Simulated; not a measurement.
# NaCl (Fm-3m): V_Na, q = +1, part 2 of 2

Aim: the structure, spin and electronic states of V_Na in NaCl (Fm-3m) with charge +1. The model is a cell of 54 host atoms with 1 Na taken out.

Plane-wave PAW DFT, PBEsol; relaxation and single points of a defect supercell at fixed charge in a uniform background.

So far: The structure; Relaxing the atoms, PBEsol.

## (3) Single point

Level of this step: plane-wave PAW DFT, PBEsol; single point of a charged defect supercell on the structure relaxed with PBEsol; PAW set soft_1.

The relaxed structure is kept and the sampling changed to a 2×2×2 shifted mesh. This run also reports how far each state near the gap is spread.

The sampling is now a 2×2×2 shifted mesh.

The input, qp1.point/input.yaml:

```yaml
crystal:
  checkpoint: "../qp1.relax_smeared.run"
  host: checkpoint
total_charge: 1
basis:
  ecutwfc: 420
  xc_grid: 2
hamiltonian:
  xc: pbesol
  pseudopotentials: { kind: paw, paw: { folder: soft_1 }, xc_functional: pbe }
kpoints:
  mp_grid: { grid: [2, 2, 2], shift: [0.5, 0.5, 0.5] }
scf:
  occupations: { method: fermi_dirac, width: 0.01 }
  max_iter: 60
output:
  forces: true
  eigenvalues: true
  charged_corrections:
    epsilon: 2.56
    static_epsilon: 6.02
    defect_position: [0.666667, 0.666667, 0.333333]
  eigenstates: { localisation: true }
  populations: true
  band_densities: [{ bands: [v1, v1] }, { bands: [c1, c1] }]
  write_density: true
  write_potential: true
  volumetric_format: npy
  elf: true
checkpoint:
  read: "../qp1.relax_smeared.run"
  write: "../qp1.point.run"
  compress: false
  write_wavefunctions: false
  write_every: 100000
```

On the command line:

```console
> dft run input.yaml --threads 4 --pin off --max-ram 15073MiB --backend cpu --events-out ev --progress --plain --runs-dir out
```

Numbers of over 12 decimals in the logs are rounded to 6 here.

Log:

```text
[...]
crystal.checkpoint: the structure is that of <dir>, a `relax` run, at its step 4: its result, under pbesol at a charge of 1 e; 53 atoms read, 0 with a starting moment; crystal.structure_sha256 for this input is
[...]
Crystal: 53 atoms, lattice volume = 1186.628 Å³
Basis set: ecut = 420 eV, 23289 PW (Γ), exchange–correlation on 160×160×160 points (8 copies of the dense FFT grid, shifted against one another)
Bands: 264, of which v1, the nominal top of the filled ones, is band 211 counted from 1 (210 counted from 0)
Symmetry: 1 space group operations
[...]
k-points: 4 of 8 (time reversal used)
[...]
SCF iter  14: F=-67107.794784 eV  HF=-67107.794784 eV  |F-HF|=5.38e-8  |Δ(HF+E_count)|=   4.02e-8  Δρ=1.43e-6  dr2=6.27e-8  ethr=2.37e-11  ⟨swp⟩=15.8  Hψ=7621  notcnv=0
SCF 1 converged in 14 iterations: F = -67107.794784 eV  dr2 = 6.27e-8
[...]
SCF converged after 14 iterations
Free energy (F): -67107.794784 eV
[...]
Internal energy: -67107.773649 eV  (E = F + TS)
E sigma→0 (E₀):  -67107.784217 eV
Entropy (-TS):   -0.021135 eV (-0.399 meV/atom)
Fermi energy:    0.891496 eV
[...]
--- Forces (eV/Å), atoms counted from 1 ---
  atom   1  Na    -0.00756007    -0.00911996     0.02542758
  atom   2  Cl     0.00004088     0.00294156    -0.00279176
  [... 6 atoms left out ...]
  atom   9  Na    -0.00825202     0.00578426    -0.00208337
  [... 11 atoms left out ...]
  atom  21  Na     0.00772705    -0.00700800     0.00133164
  [... 6 atoms left out ...]
  atom  28  Cl    -0.00456272    -0.00784643     0.01046051
  [... 3 atoms left out ...]
  atom  32  Cl     0.00047599     0.01301789    -0.00207285
  [... 1 atom left out ...]
  atom  34  Cl    -0.00911129     0.00023821     0.00044646
  atom  35  Na     0.00481202     0.00220302    -0.00544053
  [... 8 atoms left out ...]
  atom  44  Cl     0.00927680     0.00078744    -0.00498131
  [... 1 atom left out ...]
  atom  46  Cl     0.00203897    -0.01078854     0.00672036
  atom  47  Na    -0.00003810     0.00673818    -0.00771699
  [... 2 atoms left out ...]
  atom  50  Cl     0.00282557     0.00391819    -0.00635109
  [... 3 atoms left out ...]
  max |Σ_I F_I| component: 1.05e-5 eV/Å
--- Charged-cell corrections in eV (Makov–Payne, q = +1.000 e, ε = 2.560 of the electrons, 6.020 with the ions) ---
[...]
E_corr1          = +0.767273  (monopole, q²α_M/2εL)
  F Makov-Payne    = n/a  (the rows are of the electrons' constant alone; dft place-levels tells what screens the charge)
[...]
--- Band table (eV) ---
[...]
[... further k-points left out ...]
--- Löwdin populations: 53 sites ---
  site symbol       q [e]
     0     Na      8.3135
     1     Cl      7.5980
  [... 6 atoms left out ...]
     8     Na      8.3065
  [... 11 atoms left out ...]
    20     Na      8.3064
  [... 6 atoms left out ...]
    27     Cl      7.5476
  [... 3 atoms left out ...]
    31     Cl      7.5488
  [... 1 atom left out ...]
    33     Cl      7.5484
    34     Na      8.3066
  [... 8 atoms left out ...]
    43     Cl      7.5483
  [... 1 atom left out ...]
    45     Cl      7.5483
    46     Na      8.3066
  [... 2 atoms left out ...]
    49     Cl      7.5481
  [... 3 atoms left out ...]
  spilling = 0.002266 (of n_electrons = 422.000000)
--- Band densities, each state counted as filled ---
  window                                       electrons  max residual (eV)  cut levels
  bands: [v1, v1]                               2.000000             4.9e-8           1
  bands: [c1, c1]                               2.000000             4.9e-8           1
```

Wall time 75 s (4 threads of Intel Xeon Platinum 8559C (Emerald Rapids), shared host); peak memory 5.2 GiB; 4.5 min of CPU time.

Reading the cycles: dr2 is the Hartree energy of the density residual (eV), the measure of convergence; HF is the Harris–Foulkes estimate of the energy, which meets the free energy F at convergence.

Under PBEsol at a 2×2×2 shifted mesh the largest force component on this structure is 0.03 eV/Å.

States next to the filling edge at the first k-point, on the run's own zero (eigenstates.tsv). The participation number counts the atoms that a state is spread over, of 53; bands count from 0.

| spin | band | energy (eV) | occupation | participation | largest share on | share |
| --- | --- | --- | --- | --- | --- | --- |
| both | 204 | 0.711 | 2.00 | 21.1 | Cl28 | 0.07 |
| both | 205 | 0.759 | 2.00 | 25.3 | Cl36 | 0.06 |
| both | 206 | 0.759 | 2.00 | 25.2 | Cl22 | 0.06 |
| both | 207 | 0.788 | 2.00 | 20.9 | Cl28 | 0.08 |
| both | 208 | 0.851 | 1.97 | 11.2 | Cl46 | 0.15 |
| both | 209 | 0.852 | 1.96 | 11.1 | Cl50 | 0.18 |
| both | 210 | 0.927 | 0.06 | 25.3 | Cl44 | 0.07 |
| both | 211 | 0.927 | 0.05 | 25.3 | Cl28 | 0.07 |
| both | 212 | 6.322 | 0.00 | 52.2 | Na3 | 0.02 |
| both | 213 | 7.554 | 0.00 | 52.5 | Na5 | 0.02 |
| both | 214 | 8.040 | 0.00 | 48.8 | Cl10 | 0.03 |

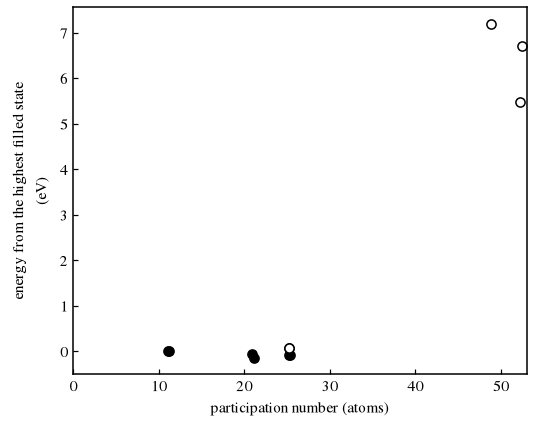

States next to the filling edge at the first k-point: energy against spread. Filled marks are occupied, open marks empty.

Valence electrons by atom (Löwdin), nearest atoms first, with the excess over far atoms of the same element, which can also hold differences between inequivalent host sites (the log counts sites from 0):

| atom | distance from the centre (Å) | electrons | excess |
| --- | --- | --- | --- |
| Cl28 | 2.89 | 7.548 | -0.055 |
| Cl34 | 2.90 | 7.548 | -0.055 |
| Cl50 | 2.90 | 7.548 | -0.055 |
| Cl32 | 2.90 | 7.549 | -0.054 |
| Cl44 | 2.90 | 7.548 | -0.055 |
| Cl46 | 2.90 | 7.548 | -0.055 |
| Na21 | 3.91 | 8.306 | -0.004 |
| Na35 | 3.91 | 8.307 | -0.004 |

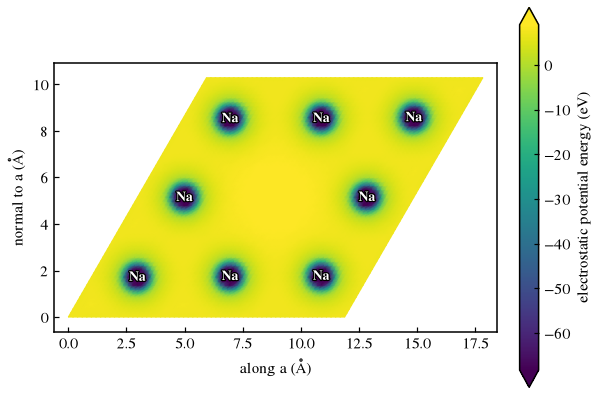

Electrostatic potential energy in the ac plane at fractional y = 0.667, through the centre, with atoms of Na within 0.45 Å of it. With pseudopotentials it is smooth inside the atoms' cores, unlike the true potential.

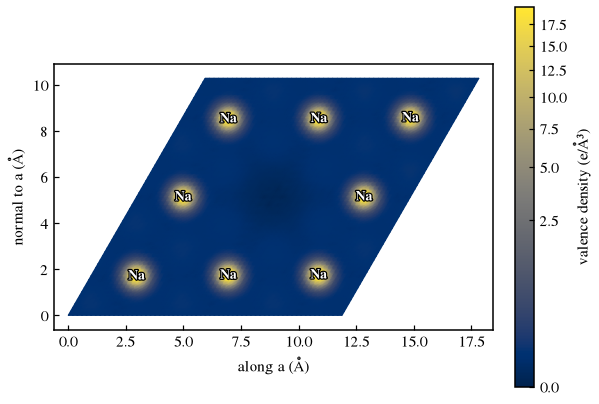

Valence density in the ac plane at fractional y = 0.667, through the centre, with atoms of Na within 0.45 Å of it. It is the smooth field of the valence electrons, not physical close to the nuclei. The colour scale is stretched toward low values.

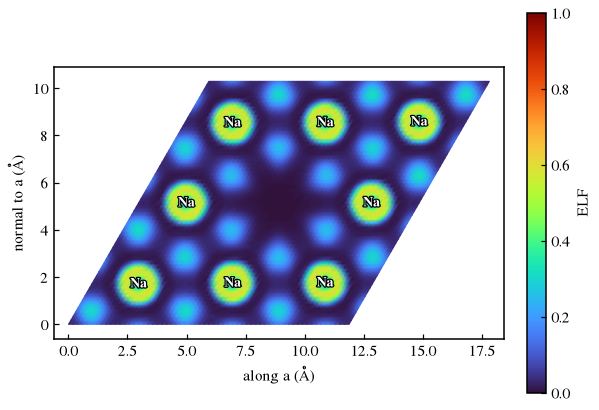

ELF in the ac plane at fractional y = 0.667, through the centre, with atoms of Na within 0.45 Å of it. It is the smooth field of the valence electrons, not physical close to the nuclei.

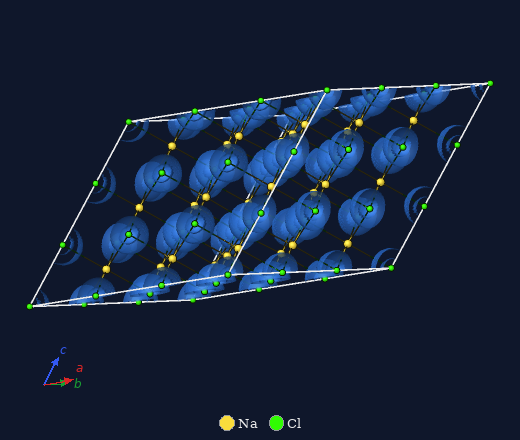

Surface of ELF = 0.8. Bonds to atoms that aren't drawn are left out.

From the caveats of place-levels on the PBEsol run of this state at a 2×2×2 shifted mesh, each cut to its opening words:

- charge +1: it parts from the run at its places by a charge that spreads by about 3.9 Å along one vector (1.7 Å or more is wide), by its potential at epsilon 2.56, taken [...]
- charge +1: its alignment with the host at atomic sites is doubtful: the cell is too small to show whether the defect's potential has decayed: take a larger one

## (4) What came out

```
charge                                                                 : +1
total moment                                                           : none, the run has no spin polarisation
energy gained in the first finished relaxation of this state as set up : 0.21 eV, from the randomly displaced start
largest displacement from the ideal sites                              : 0.10 Å
atoms nearest to the centre                                            : Cl 2.89, Cl 2.90, Cl 2.90, Cl 2.90, Cl 2.90, Cl 2.90 Å
states at the filling edge                                             : filled in part
```

At charge +1 the cell relaxes by 0.21 eV from its start (a figure that depends in part on that start) in its first finished relaxation; after the last one (PBEsol) atoms stand up to 0.10 Å from the ideal sites. place-levels (PBEsol) holds charge +1 at 2 μB (lowest) and 0 μB (0.00 eV over the lowest), and puts (+1/0) at 0.00 eV (with band filling) above the valence top, with a gap of 5.01 eV. The energy fell by 0.205 eV from the randomly displaced start; against the sites as typed, Cl32 ends farthest off, by 0.10 Å, once the mean shift is taken out. Under PBEsol at a 2×2×2 shifted mesh, some levels at the filling edge are filled in part, under a smearing of 0.01 eV. Fixed occupations did not converge here, and a width of 0.01 eV did. What this leaves open: PBEsol makes the gap too small and tends to spread out bound carriers.

[Logs are printed without paths, hosts, clocks, repeated set-up lines and the standing remarks that a program may print on its own settings, such as how far it seeks lower states.]

[Hosts, paths, dates, database ids (printed as entryN), source tags and the programs' standing remarks are cut or masked in the printed files.]

[A defect's name tells the site on which it was built; relaxed atoms can leave that site.]

[For some hosts the program warned that the k-mesh of the response run may be too coarse for force constants and the static dielectric constant; such warnings are not shown here.]
